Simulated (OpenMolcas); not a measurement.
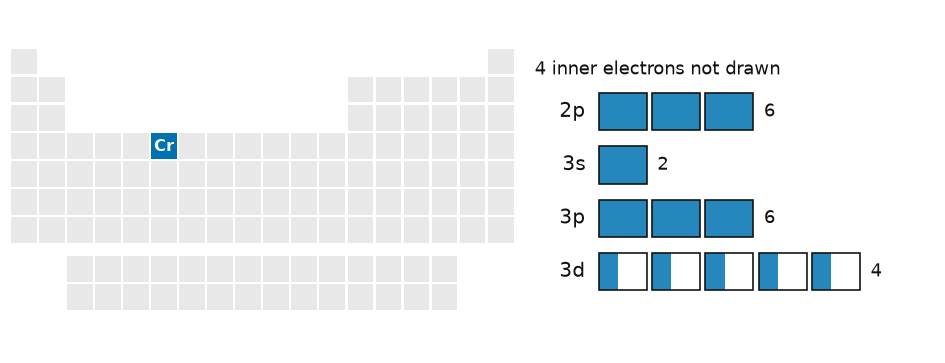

Fig. 1: Left, the place of chromium in the periodic table; right, the outer shells of the leading configuration of the lowest level: a box for each of the 2l + 1 orbitals, shaded by the share of the shell that is filled, with the electron count at the right.

# Cr²⁺: multiconfigurational calculation

Cr²⁺, among 6 point charges of −2.2 e at 2.2 Å, octahedron (Oh), whose field is part of the energies. Computed at this level: state-averaged SS-CASPT2, IPEA shift 0.25, imaginary shift 0.1 hartree, closed shells 3s 3p correlated, active space 4 electrons in the shell 3d, basis ANO-RCC-VDZP, DKH2 scalar Hamiltonian, spin-orbit coupling by RASSI with atomic mean-field integrals (OpenMolcas).

**Input file**
```
&GATEWAY
Coord
1

Cr 0.0 0.0 0.0
Basis=ANO-RCC-VDZP
Group=XYZ
NoMove
AngMom=0.0 0.0 0.0
AMFI
XField
3 Angstrom 0
2.200000 0.000000 0.000000 -2.200000
0.000000 2.200000 0.000000 -2.200000
0.000000 0.000000 2.200000 -2.200000
&SEWARD
&RASSCF
FileOrb=start.orb
Symmetry=1
Spin=5
nActEl=4 0 0
Inactive=3 6
Ras2=5 0
CIRoot=5 5 1
SDav=5
CIMx=300
Iter=120 100
PrWF=0.3
OrbListing=Nothing
MaxOrb=0
>>> COPY $Project.JobIph JOB001
&RASSCF
FileOrb=start.orb
Symmetry=1
Spin=3
nActEl=4 0 0
Inactive=3 6
Ras2=5 0
CIRoot=45 45 1
SDav=45
CIMx=300
Iter=120 100
PrWF=0.3
OrbListing=Nothing
MaxOrb=0
>>> COPY $Project.JobIph JOB002
&RASSCF
FileOrb=start.orb
Symmetry=1
Spin=1
nActEl=4 0 0
Inactive=3 6
Ras2=5 0
CIRoot=50 50 1
SDav=50
CIMx=300
Iter=120 100
PrWF=0.3
OrbListing=Nothing
MaxOrb=0
>>> COPY $Project.JobIph JOB003
&RASSI
NrOfJobIphs=3 5 45 50
1 2 3 4 5
1 2 3 4 5 6 7 8 9 10 11 12 13 14 15 16 17 18 19 20 21 22 23 24 25 26 27
28 29 30 31 32 33 34 35 36 37 38 39 40 41 42 43 44 45
1 2 3 4 5 6 7 8 9 10 11 12 13 14 15 16 17 18 19 20 21 22 23 24 25 26 27
28 29 30 31 32 33 34 35 36 37 38 39 40 41 42 43 44 45 46 47 48 49 50
IphNames
JOB001
JOB002
JOB003
EJob
SpinOrbit
DIPRint=1.0
SOCoupling=1000.0
Subsets=2
Property=9
'ANGMOM' 1 'ANGMOM' 2 'ANGMOM' 3 'MLTPL  1' 1 'MLTPL  1' 2 'MLTPL  1' 3
'AMFI' 1 'AMFI' 2 'AMFI' 3
SOProperty=3
'ANGMOM' 1 'ANGMOM' 2 'ANGMOM' 3
>>> COPY JOB001 $Project.JobIph
&CASPT2
Multistate=5 1 2 3 4 5
NoMult
Frozen=2 3
IPEA=0.25
Imaginary=0.1
MaxIter=60
WThr=0.0 0.3 0.05
PrWF=0.5
NoMix
>>> COPY JOB002 $Project.JobIph
&CASPT2
Multistate=45 1 2 3 4 5 6 7 8 9 10 11 12 13 14 15 16 17 18 19 20 21 22
23 24 25 26 27 28 29 30 31 32 33 34 35 36 37 38 39 40 41 42 43 44 45
NoMult
Frozen=2 3
IPEA=0.25
Imaginary=0.1
MaxIter=60
WThr=0.0 0.3 0.05
PrWF=0.5
NoMix
>>> COPY JOB003 $Project.JobIph
&CASPT2
Multistate=50 1 2 3 4 5 6 7 8 9 10 11 12 13 14 15 16 17 18 19 20 21 22
23 24 25 26 27 28 29 30 31 32 33 34 35 36 37 38 39 40 41 42 43 44 45 46
47 48 49 50
NoMult
Frozen=2 3
IPEA=0.25
Imaginary=0.1
MaxIter=60
WThr=0.0 0.3 0.05
PrWF=0.5
NoMix
```

The file start.orb holds starting orbitals from an earlier step. A driver script formed the levels outside the program, from RASSI's spin-orbit matrix and the CASPT2 energies (for multi-state variants, the effective Hamiltonian), averaged over the components of each term or state. The log and the time are those of the CASPT2 step.

**Log (extracts)**
```
--- CASPT2 ---
Orbital specifications:
      -----------------------

      Symmetry species                           1   2
                                                ag  au
      Frozen orbitals                            2   3
      Inactive orbitals                          1   3
      Active orbitals                            5   0
      Secondary orbitals                         7  13
      Deleted orbitals                           0   0
      Number of basis functions                 15  19
Type of calculation                        SS-CASPT2
      Fock operator                              state-specific
      IPEA shift                                 0.25
      Real shift                                 0.00
      Imaginary shift                            0.10
      The input orbitals will be transformed to quasi-canonical
Reference energy:       -1055.2302449293
      E2 (Non-variational):      -0.3039899602
      Shift correction:          -0.0001346413
      E2 (Variational):          -0.3041246015
      Total energy:           -1055.5343695308
      Residual norm:              0.0000002482
      Reference weight:           0.94622
      Contributions to the CASPT2 correlation energy
      Active & Virtual Only:         -0.0447089340
      One Inactive Excited:          -0.1427417189
      Two Inactive Excited:          -0.1165393073
Reference energy:       -1055.2302449293
      E2 (Non-variational):      -0.3039303017
      Shift correction:          -0.0001344307
      E2 (Variational):          -0.3040647324
      Total energy:           -1055.5343096617
      Residual norm:              0.0000003635
      Reference weight:           0.94624
      Contributions to the CASPT2 correlation energy
      Active & Virtual Only:         -0.0447088605
      One Inactive Excited:          -0.1426804369
      Two Inactive Excited:          -0.1165410043
::    CASPT2 Root  1     Total energy:  -1055.53436953
::    CASPT2 Root  2     Total energy:  -1055.53430966
::    CASPT2 Root  3     Total energy:  -1055.50526802
::    CASPT2 Root  4     Total energy:  -1055.50526861
::    CASPT2 Root  5     Total energy:  -1055.50526802
--- CASPT2 ---
Orbital specifications:
      -----------------------

      Symmetry species                           1   2
                                                ag  au
      Frozen orbitals                            2   3
      Inactive orbitals                          1   3
      Active orbitals                            5   0
      Secondary orbitals                         7  13
      Deleted orbitals                           0   0
      Number of basis functions                 15  19
Type of calculation                        SS-CASPT2
      Fock operator                              state-specific
      IPEA shift                                 0.25
      Real shift                                 0.00
      Imaginary shift                            0.10
      The input orbitals will be transformed to quasi-canonical
Reference energy:       -1055.1582948651
      E2 (Non-variational):      -0.3112884690
      Shift correction:          -0.0001496293
      E2 (Variational):          -0.3114380983
      Total energy:           -1055.4697329634
      Residual norm:              0.0000007686
      Reference weight:           0.94441
      Contributions to the CASPT2 correlation energy
      Active & Virtual Only:         -0.0498621129
      One Inactive Excited:          -0.1442497652
      Two Inactive Excited:          -0.1171765909
Reference energy:       -1055.1582948651
      E2 (Non-variational):      -0.3113287207
      Shift correction:          -0.0001495291
      E2 (Variational):          -0.3114782499
      Total energy:           -1055.4697731150
      Residual norm:              0.0000007185
      Reference weight:           0.94439
      Contributions to the CASPT2 correlation energy
      Active & Virtual Only:         -0.0498744567
      One Inactive Excited:          -0.1442758206
      Two Inactive Excited:          -0.1171784434
::    CASPT2 Root  1     Total energy:  -1055.46973296
::    CASPT2 Root  2     Total energy:  -1055.46977311
::    CASPT2 Root  3     Total energy:  -1055.46972377
::    CASPT2 Root  4     Total energy:  -1055.45182518
::    CASPT2 Root  5     Total energy:  -1055.45201697
::    CASPT2 Root  6     Total energy:  -1055.45566085
::    CASPT2 Root  7     Total energy:  -1055.45565969
::    CASPT2 Root  8     Total energy:  -1055.45580852
::    CASPT2 Root  9     Total energy:  -1055.45104305
::    CASPT2 Root 10     Total energy:  -1055.45079171
::    CASPT2 Root 11     Total energy:  -1055.45068534
::    CASPT2 Root 12     Total energy:  -1055.44716648
::    CASPT2 Root 13     Total energy:  -1055.44125377
::    CASPT2 Root 14     Total energy:  -1055.42477734
::    CASPT2 Root 15     Total energy:  -1055.42483892
::    CASPT2 Root 16     Total energy:  -1055.42485887
::    CASPT2 Root 17     Total energy:  -1055.42052644
::    CASPT2 Root 18     Total energy:  -1055.42035743
::    CASPT2 Root 19     Total energy:  -1055.42034921
::    CASPT2 Root 20     Total energy:  -1055.42770128
::    CASPT2 Root 21     Total energy:  -1055.42759146
::    CASPT2 Root 22     Total energy:  -1055.41418544
::    CASPT2 Root 23     Total energy:  -1055.41366975
::    CASPT2 Root 24     Total energy:  -1055.41415823
::    CASPT2 Root 25     Total energy:  -1055.39840878
::    CASPT2 Root 26     Total energy:  -1055.39839962
::    CASPT2 Root 27     Total energy:  -1055.39841919
::    CASPT2 Root 28     Total energy:  -1055.39046418
::    CASPT2 Root 29     Total energy:  -1055.39019401
::    CASPT2 Root 30     Total energy:  -1055.39038511
--- CASPT2 ---
Orbital specifications:
      -----------------------

      Symmetry species                           1   2
                                                ag  au
      Frozen orbitals                            2   3
      Inactive orbitals                          1   3
      Active orbitals                            5   0
      Secondary orbitals                         7  13
      Deleted orbitals                           0   0
      Number of basis functions                 15  19
Type of calculation                        SS-CASPT2
      Fock operator                              state-specific
      IPEA shift                                 0.25
      Real shift                                 0.00
      Imaginary shift                            0.10
      The input orbitals will be transformed to quasi-canonical
Reference energy:       -1055.1147996556
      E2 (Non-variational):      -0.3170826057
      Shift correction:          -0.0001558827
      E2 (Variational):          -0.3172384885
      Total energy:           -1055.4320381440
      Residual norm:              0.0000005945
      Reference weight:           0.94274
      Contributions to the CASPT2 correlation energy
      Active & Virtual Only:         -0.0518141951
      One Inactive Excited:          -0.1477920572
      Two Inactive Excited:          -0.1174763534
Reference energy:       -1055.1147996556
      E2 (Non-variational):      -0.3179744189
      Shift correction:          -0.0001618910
      E2 (Variational):          -0.3181363099
      Total energy:           -1055.4329359655
      Residual norm:              0.0000007238
      Reference weight:           0.94213
      Contributions to the CASPT2 correlation energy
      Active & Virtual Only:         -0.0523735777
      One Inactive Excited:          -0.1479669988
      Two Inactive Excited:          -0.1176338424
::    CASPT2 Root  1     Total energy:  -1055.43203814
::    CASPT2 Root  2     Total energy:  -1055.43293597
::    CASPT2 Root  3     Total energy:  -1055.43215920
::    CASPT2 Root  4     Total energy:  -1055.42836155
::    CASPT2 Root  5     Total energy:  -1055.42825984
::    CASPT2 Root  6     Total energy:  -1055.42386171
::    CASPT2 Root  7     Total energy:  -1055.41250933
::    CASPT2 Root  8     Total energy:  -1055.41515193
::    CASPT2 Root  9     Total energy:  -1055.41515426
::    CASPT2 Root 10     Total energy:  -1055.41511924
::    CASPT2 Root 11     Total energy:  -1055.41040019
::    CASPT2 Root 12     Total energy:  -1055.41040382
::    CASPT2 Root 13     Total energy:  -1055.41144420
::    CASPT2 Root 14     Total energy:  -1055.39754939
::    CASPT2 Root 15     Total energy:  -1055.39721451
::    CASPT2 Root 16     Total energy:  -1055.38235754
::    CASPT2 Root 17     Total energy:  -1055.38233558
::    CASPT2 Root 18     Total energy:  -1055.38226707
::    CASPT2 Root 19     Total energy:  -1055.38390464
::    CASPT2 Root 20     Total energy:  -1055.38251297
::    CASPT2 Root 21     Total energy:  -1055.38326496
::    CASPT2 Root 22     Total energy:  -1055.35715563
::    CASPT2 Root 23     Total energy:  -1055.35720113
::    CASPT2 Root 24     Total energy:  -1055.35588735
::    CASPT2 Root 25     Total energy:  -1055.35688941
::    CASPT2 Root 26     Total energy:  -1055.35658179
::    CASPT2 Root 27     Total energy:  -1055.35642571
::    CASPT2 Root 28     Total energy:  -1055.33944806
::    CASPT2 Root 29     Total energy:  -1055.34698017
::    CASPT2 Root 30     Total energy:  -1055.34706963
```

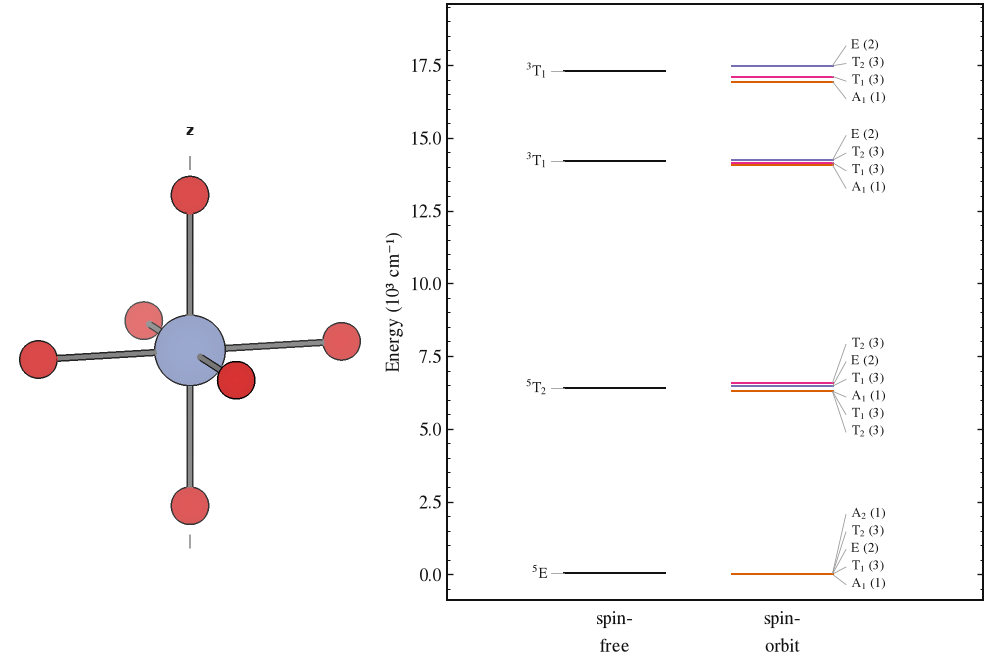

Fig. 2: Cr²⁺ (3d⁴) among 6 point charges of −2.2 e at 2.2 Å, arranged as: octahedron (Oh), with its levels. Labels give the representation in O, Td, D4 or D3 as the site allows (double group for half-integer spin) where it could be assigned and, in brackets, the degeneracy; spin-free states, where drawn, share the zero of the spin-orbit levels. The ground level is A₁, non-degenerate, 100 % from states of spin multiplicity 5. The next level lies at 6.9 cm⁻¹ (T₁). The lowest spin-free state is ⁵E, from the free-ion D term; of the same spin there follows at 6,380 cm⁻¹ (⁵T₂) above it.

**Results in brief**

- outcome: converged; degenerate states are split by up to 288 cm⁻¹
- energy of the lowest spin-free term: −1055.53434 hartree
- energy of the lowest spin-orbit level: −1055.53448 hartree
- CASPT2 correlation energy: −0.3041 hartree
- largest spread among components of a term: 288.3 cm⁻¹
- lowest reference weight: 0.924
- hardware: 1 CPU thread, shared host
- wall time: 4.2 s

**Notes**

The components of ¹T1, which symmetry makes degenerate, are split by 288 cm⁻¹ in CASPT2, and those of 16 more by over 50 cm⁻¹. This is an artefact; the levels of such states rest on averages and are uncertain by about as much. Caveats: orbital doublet at a regular site, Jahn-Teller distortion not allowed for; point charges lack covalency, field too small at true ligand charges; small active space favours high spin, ground spin may be wrong.
